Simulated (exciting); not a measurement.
**Core excitons at the Zn K edge of ZnS**

How far do the exchange and direct terms reshape the Zn K edge of ZnS? The measurement to meet: micro-XANES in fluorescence mode, self-absorption corrected on natural sphalerite, reported in Combined micro X-ray absorption and fluorescence spectroscopy to map phases of complex systems: the case of sphalerite (pmc:6906441, 2019), with feature α at 9662.6 eV and feature β at 9665.2 eV.

Program: exciting sodium. Level of theory: X-ray absorption, core-level Bethe-Salpeter equation, exchange and statically screened direct term, Tamm-Dancoff, all-electron LAPW+lo PBE. Results are calculated unless marked as measured.

The database entry behind the starting cell differs from later determinations by our own check (about 0.1 % short), so it need not match the best structure at ambient conditions.

**1. The starting structure**

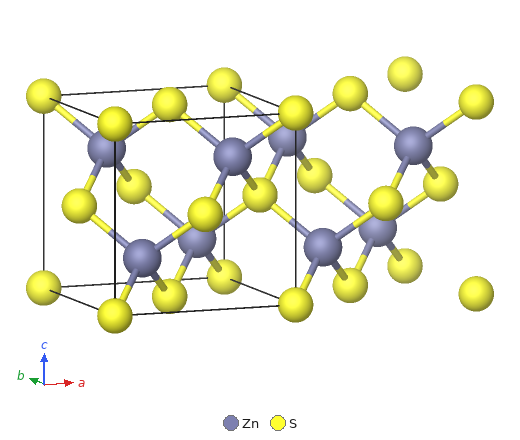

The starting structure, seen slightly off an axis (zinc blue, sulfur yellow). 2×1×1 cells are drawn. This picture shows the conventional cell, with its axes. Bonds to atoms that aren't drawn are left out. Some periodic images of atoms are drawn too.

Structure file:

```xyz
2
Lattice="0.0000 2.7020 2.7020 2.7020 0.0000 2.7020 2.7020 2.7020 0.0000" Properties=species:S:1:pos:R:3 pbc="T T T"
Zn    4.0530    4.0530    4.0530
S     0.0000    0.0000    0.0000
```

Differences between curves are given as r.m.s. difference over r.m.s. height.

**2. Ground state**

The species files are the program's own, with muffin-tin radii set in the input.

The input, input.xml:

```
<input>
  <title>ZnS</title>
  <structure speciespath="." autormt="false" epslat="1.0e-5">
    <crystal>
      <basevect>0.0000000000 5.1060399878 5.1060399878</basevect>
      <basevect>5.1060399878 0.0000000000 5.1060399878</basevect>
      <basevect>5.1060399878 5.1060399878 0.0000000000</basevect>
    </crystal>
    <species speciesfile="Zn.xml" rmt="2.240">
      <atom coord="0.7500000000 0.7500000000 0.7500000000"/>
    </species>
    <species speciesfile="S.xml" rmt="2.049">
      <atom coord="0.0000000000 0.0000000000 0.0000000000"/>
    </species>
  </structure>
  <groundstate do="fromscratch" xctype="GGA_PBE" ngridk="5 5 5" rgkmax="7" gmaxvr="14" nempty="8" swidth="0.001" maxscl="100" epsengy="1e-5"/>
</input>
```

The run is started by

```bash
$ OMP_NUM_THREADS=1 mpirun -n 2 exciting
```

Numbers of over 12 decimals in the logs are rounded to 6 here.

Log:

```text
EXCITING SODIUM started
********************************************************************************
* Ground-state run starting from atomic densities                              *
********************************************************************************
+ Starting initialization                                                      +
[... lattice and species ...]
 Spin treatment                             :    spin-unpolarised
 Number of Bravais lattice symmetries       :      48
[...]
valence-band maximum at    1      0.0000  0.0000  0.0000
     conduction-band minimum at    1      0.0000  0.0000  0.0000
+ Self-consistent loop stopped                                                 +
 STATE.OUT is written
********************************************************************************
* Groundstate module stopped                                                   *
********************************************************************************
 Total time spent (seconds)                 :        14.21
| EXCITING SODIUM stopped                                                      =
[key lines of the parts left out:]
Total energy                               :     -2195.37535129
Fermi energy                               :         0.15676612
```

Run time: 15 s. Hardware: 2 MPI ranks of Arm Neoverse V1, shared host.

The mesh shows a gap of 2.10 eV. Core levels (Dirac, from the valence top):

```
atom  level  energy (eV)
  Zn  2s1/2      -1153.6
  Zn  2p1/2      -1015.4
  Zn  2p3/2       -991.5
  Zn  3s1/2       -124.9
   S  1s1/2      -2398.6
   S  2s1/2       -204.7
   S  2p1/2       -150.3
   S  2p3/2       -149.1
```

**3. A richer basis for the empty states**

Each species file gets more local orbitals, built from u and its energy derivative at 0.15 Ha and u at 0.9 Ha.

input.xml is that of step 2.

The input, SPECIES.xml, added lines:

```
<lo l="L">  <!-- L = 0, 1, 2 -->
  <wf matchingOrder="0" trialEnergy="0.1500" searchE="false"/>
  <wf matchingOrder="1" trialEnergy="0.1500" searchE="false"/>
  <wf matchingOrder="0" trialEnergy="0.9000" searchE="false"/>
</lo>
```

The run is started by

```bash
$ OMP_NUM_THREADS=1 mpirun -n 2 exciting
```

Log:

```text
EXCITING SODIUM started
********************************************************************************
* Ground-state run starting from atomic densities                              *
********************************************************************************
+ Starting initialization                                                      +
[... lattice and species ...]
 Spin treatment                             :    spin-unpolarised
 Number of Bravais lattice symmetries       :      48
[...]
valence-band maximum at    1      0.0000  0.0000  0.0000
     conduction-band minimum at    1      0.0000  0.0000  0.0000
+ Self-consistent loop stopped                                                 +
 STATE.OUT is written
********************************************************************************
* Groundstate module stopped                                                   *
********************************************************************************
 Total time spent (seconds)                 :        18.35
| EXCITING SODIUM stopped                                                      =
[key lines of the parts left out:]
Total energy                               :     -2195.37613061
Fermi energy                               :         0.15734717
```

It took 20 s on 2 MPI ranks.

Against the first ground state the total energy moves by -11 meV an atom and the gap by 0.00 eV.

**4. Screening, kernels and BSE for Zn atom 1**

The absorber has 4 S at 2.34 Å (tetrahedral, site symmetry -43m).

Edit input.xml of step 3 so:

```diff
@@ -15,3 +15,20 @@
   </structure>
-  <groundstate do="fromscratch" xctype="GGA_PBE" ngridk="5 5 5" rgkmax="7" gmaxvr="14" nempty="8" swidth="0.001" maxscl="100" epsengy="1e-5"/>
+  <groundstate do="skip" xctype="GGA_PBE" ngridk="5 5 5" rgkmax="7" gmaxvr="14" nempty="8" swidth="0.001" maxscl="100" epsengy="1e-5"/>
+  <xs xstype="BSE" ngridk="5 5 5" ngridq="5 5 5" vkloff="0.097 0.273 0.493" rgkmax="7" nempty="20" gqmax="3" lmaxapwwf="5" lmaxemat="2" broad="0.03050" tevout="true">
+    <energywindow intv="349.454 351.070" points="439"/>
+    <screening screentype="full" nempty="37"/>
+    <BSE xas="true" xasspecies="1" xasatom="1" xasedge="K" bsetype="singlet" nstlxas="1 16"/>
+    <qpointset>
+      <qpoint>0 0 0</qpoint>
+    </qpointset>
+    <plan>
+      <doonly task="xsgeneigvec"/>
+      <doonly task="writepmatxs"/>
+      <doonly task="scrgeneigvec"/>
+      <doonly task="scrwritepmat"/>
+      <doonly task="screen"/>
+      <doonly task="scrcoulint"/>
+      <doonly task="exccoulint"/>
+    </plan>
+  </xs>
 </input>
```

The input, input.xml for the last start (plan only):

```
  <plan>
    <doonly task="bse"/>
  </plan>
```

The run is started by

```bash
$ OMP_NUM_THREADS=1 mpirun -n 2 exciting
$ OMP_NUM_THREADS=2 exciting
```

Log:

```text
| EXCITING SODIUM started for task xsgeneigvec ( 301)                          =
One-shot GS runs for BSE calculations
One-shot GS runs for k+qmt/2 grids
Info(xsgeneigvec): Generating eigenvectors for Q-point      1
Info(xsgeneigvec): Generation of eigenvectors finished
| EXCITING SODIUM started for task writepmatxs ( 320)                          =
Info(writepmatxs): Momentum matrix elements finished
| EXCITING SODIUM started for task scrgeneigvec ( 401)                         =
One-shot GS runs for BSE calculations
One-shot GS runs for k+qmt/2 grids
[...]
Info(setup_bse_block): Setting up RR part of hamiltonian
Info(setup_bse_block): Singlet spin state
Info(bse): Diagonalizing RR Hamiltonian (TDA)
Info(bse): Invoking Lapack routine ZHEEVR
      4000 eigen solutions found in the interval:
         i1=       1 i2=    4000
Info(bse): Writing excition energies and oscillator strengths to text file.
Info(makespectrum_dist): Making spectrum using formula for coupling with time reversed AR basis.
Info(makespectrum_dist): Using formalism for vanishing momentum transfer.
Info(writederived): Writing quantities derived from the macroscopic dielectric function.
Info(bselauncher): Spectrum finished for iqmt=  1
Info(bselauncher): All done for BSE type singlet
```

Run time: 22 min. Hardware: 2 MPI ranks.

Wall time by task: xsgeneigvec 4.9 s, writepmatxs 14 s, scrgeneigvec 4 s, scrwritepmat 2.2 s, screen 2.7 min, scrcoulint 8.3 min, exccoulint 9.3 min, bse 53 s.

The Zn K spectrum of Zn atom 1 (energy from the Kohn–Sham onset, core level to the lowest empty state found on the meshes used, 9521.11 eV; the ground-state mesh sets it, and the shifted mesh has its lowest transition 0.52 eV above it; Im ε scaled to the maximum of the singlet run; cut below the end of the band set):

```
E (eV)  Im ε
  -6.0  0.03
  -5.0  0.03
  -4.0  0.04
  -3.0  0.06
  -2.0  0.08
  -1.0  0.14
   0.0  0.31
   1.0  0.71
   2.0  0.77
   3.0  0.94
   4.0  0.96
   5.0  0.74
   6.0  0.58
   7.0  0.55
   8.0  0.62
   9.0  0.57
  10.0  0.55
  11.0  0.60
  12.0  0.62
  13.0  0.59
  14.0  0.57
  15.0  0.56
  16.0  0.58
  17.0  0.54
  18.0  0.50
  19.0  0.44
```

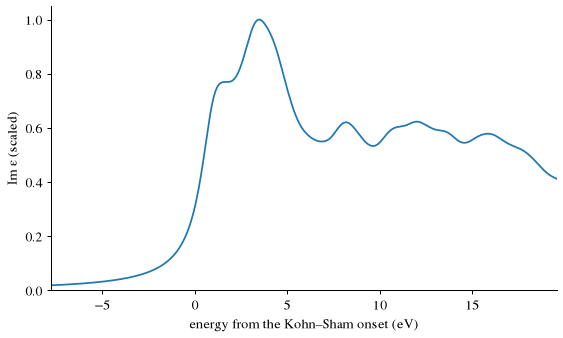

The Zn K edge of Zn atom 1.

Maxima (height): 3.4 eV (1.00), 8.1 eV (0.62), 12.0 eV (0.62) and 15.9 eV (0.58).

The Hamiltonian has 4000 rows. The lowest groups of eigenvalues and the brightest ones, on the scale above (the program counts from the shifted mesh's onset, 0.52 eV higher). Core spinors bring spin-forbidden partners, so dark means forbidden by spin or by symmetry, and the shifted mesh splits states that symmetry would keep together:

```
energy (eV)  states within 10 meV  relative strength
     -0.024                     2             0.0056
      0.315                     2             0.0036
      0.621                     2              0.048
      0.816                     2               0.32
      0.887                     2               0.97
      0.926                     2               0.84
      0.996                     2               1.00
      1.062                     2               0.70
      2.981                     2               0.78
      3.155                     4               0.69
      3.380                     4               0.60
```

**5. Independent particles**

Edit input.xml of step 4 so:

```diff
@@ -19,3 +19,3 @@
     <screening screentype="full" nempty="37"/>
-    <BSE xas="true" xasspecies="1" xasatom="1" xasedge="K" bsetype="singlet" nstlxas="1 16"/>
+    <BSE xas="true" xasspecies="1" xasatom="1" xasedge="K" bsetype="IP" nstlxas="1 16"/>
     <qpointset>
@@ -24,9 +24,3 @@
     <plan>
-      <doonly task="xsgeneigvec"/>
-      <doonly task="writepmatxs"/>
-      <doonly task="scrgeneigvec"/>
-      <doonly task="scrwritepmat"/>
-      <doonly task="screen"/>
-      <doonly task="scrcoulint"/>
-      <doonly task="exccoulint"/>
+      <doonly task="bse"/>
     </plan>
```

The run is started by

```bash
$ OMP_NUM_THREADS=2 exciting
```

Log:

```text
| EXCITING SODIUM started for task bse ( 445)                                  =
Info(bselauncher): Init time:    0.631991
Info(bselauncher): Setting up and diagonalizing BSE Hamiltonian.
Info(bselauncher): Using momentum transfer vectors from list :   1 to  1
Info(bselauncher): Distributing qmt-points over   1 processes.
Info(bselauncher): BSE type: IP
Info(bselauncher): Momentum transfer list index: iqmt=  1
Info(bselauncher): Momentum transfer: vqmtl=   0.000   0.000   0.000
Info(bse): Inspecting occupations...
Info(setranges_modxs): Number of non-reduced k-points:      125
[...]
highest unoccupied state:  28
  Opening gap with a scissor of:      0.000/H      0.000/eV
Info(select_transitions): Number of participating transitions:    4000
Info(bse): Selecting transitions...
Info(bse):bsegap (eV):  9521.634735
Info(bse): IP requested, nothing much to do
Info(bse): Writing excition energies and oscillator strengths to text file.
Info(makespectrum_dist): Making spectrum using formula for coupling with time reversed AR basis.
Info(makespectrum_dist): Using formalism for vanishing momentum transfer.
Info(writederived): Writing quantities derived from the macroscopic dielectric function.
Info(bselauncher): Spectrum finished for iqmt=  1
Info(bselauncher): All done for BSE type IP
```

Wall time 1.5 s (2 threads).

Maxima (height): 5.2 eV (0.85), 8.9 eV (0.64), 13.0 eV (0.66) and 16.9 eV (0.70). The spectrum differs from the singlet run by 39 % r.m.s. Moving the earlier curve by +2.3 eV leaves 18 %. The highest maximum lies at 5.2 eV (0.85), against 3.4 eV (1.00).

**6. Exchange alone**

Edit input.xml of step 5 so:

```diff
@@ -19,3 +19,3 @@
     <screening screentype="full" nempty="37"/>
-    <BSE xas="true" xasspecies="1" xasatom="1" xasedge="K" bsetype="IP" nstlxas="1 16"/>
+    <BSE xas="true" xasspecies="1" xasatom="1" xasedge="K" bsetype="RPA" nstlxas="1 16"/>
     <qpointset>
```

The run is started by

```bash
$ OMP_NUM_THREADS=2 exciting
```

Log:

```text
| EXCITING SODIUM started for task bse ( 445)                                  =
Info(bselauncher): Init time:    0.629795
Info(bselauncher): Setting up and diagonalizing BSE Hamiltonian.
Info(bselauncher): Using momentum transfer vectors from list :   1 to  1
Info(bselauncher): Distributing qmt-points over   1 processes.
Info(bselauncher): BSE type: RPA
Info(bselauncher): Momentum transfer list index: iqmt=  1
Info(bselauncher): Momentum transfer: vqmtl=   0.000   0.000   0.000
Info(bse): Inspecting occupations...
Info(setranges_modxs): Number of non-reduced k-points:      125
[...]
Info(setup_bse_block): Setting up RR part of hamiltonian
Info(setup_bse_block): Using RPA approximation
Info(bse): Diagonalizing RR Hamiltonian (TDA)
Info(bse): Invoking Lapack routine ZHEEVR
      4000 eigen solutions found in the interval:
         i1=       1 i2=    4000
Info(bse): Writing excition energies and oscillator strengths to text file.
Info(makespectrum_dist): Making spectrum using formula for coupling with time reversed AR basis.
Info(makespectrum_dist): Using formalism for vanishing momentum transfer.
Info(writederived): Writing quantities derived from the macroscopic dielectric function.
Info(bselauncher): Spectrum finished for iqmt=  1
Info(bselauncher): All done for BSE type RPA
```

Run time: 52 s. Hardware: 2 threads.

Maxima (height): 5.2 eV (0.85), 8.9 eV (0.64), 13.0 eV (0.66) and 16.9 eV (0.70). The spectrum is that of the independent-particle run within 1 %.

**7. Direct term alone**

Edit input.xml of step 6 so:

```diff
@@ -19,3 +19,3 @@
     <screening screentype="full" nempty="37"/>
-    <BSE xas="true" xasspecies="1" xasatom="1" xasedge="K" bsetype="RPA" nstlxas="1 16"/>
+    <BSE xas="true" xasspecies="1" xasatom="1" xasedge="K" bsetype="triplet" nstlxas="1 16"/>
     <qpointset>
```

The run is started by

```bash
$ OMP_NUM_THREADS=2 exciting
```

Log:

```text
| EXCITING SODIUM started for task bse ( 445)                                  =
Info(bselauncher): Init time:    0.630525
Info(bselauncher): Setting up and diagonalizing BSE Hamiltonian.
Info(bselauncher): Using momentum transfer vectors from list :   1 to  1
Info(bselauncher): Distributing qmt-points over   1 processes.
Info(bselauncher): BSE type: triplet
Info(bselauncher): Momentum transfer list index: iqmt=  1
Info(bselauncher): Momentum transfer: vqmtl=   0.000   0.000   0.000
Info(bse): Inspecting occupations...
[...]
Info(setup_bse_block): Setting up RR part of hamiltonian
Info(setup_bse_block): Triplet spin state
Info(bse): Diagonalizing RR Hamiltonian (TDA)
Info(bse): Invoking Lapack routine ZHEEVR
      4000 eigen solutions found in the interval:
         i1=       1 i2=    4000
Info(bse): Writing excition energies and oscillator strengths to text file.
Info(makespectrum_dist): Making spectrum using formula for coupling with time reversed AR basis.
Info(makespectrum_dist): Using formalism for vanishing momentum transfer.
Info(writederived): Writing quantities derived from the macroscopic dielectric function.
Info(bselauncher): Spectrum finished for iqmt=  1
Info(bselauncher): All done for BSE type triplet
```

It took 52 s on 2 threads.

Maxima (height): 3.4 eV (1.00), 8.1 eV (0.62), 12.0 eV (0.62) and 15.9 eV (0.58). The spectrum is that of the singlet run within 1 %.

(Continued in part 2 of 2.)

[Banner, clock and machine lines of the logs are left out without a mark of their own.]

[Logs are printed without paths, hosts, clocks, repeated set-up lines and the standing remarks that a program may print on its own settings, such as how far it seeks lower states.]

[Hosts, paths, dates, database ids (printed as entryN), source tags and the programs' standing remarks are cut or masked in the printed files.]
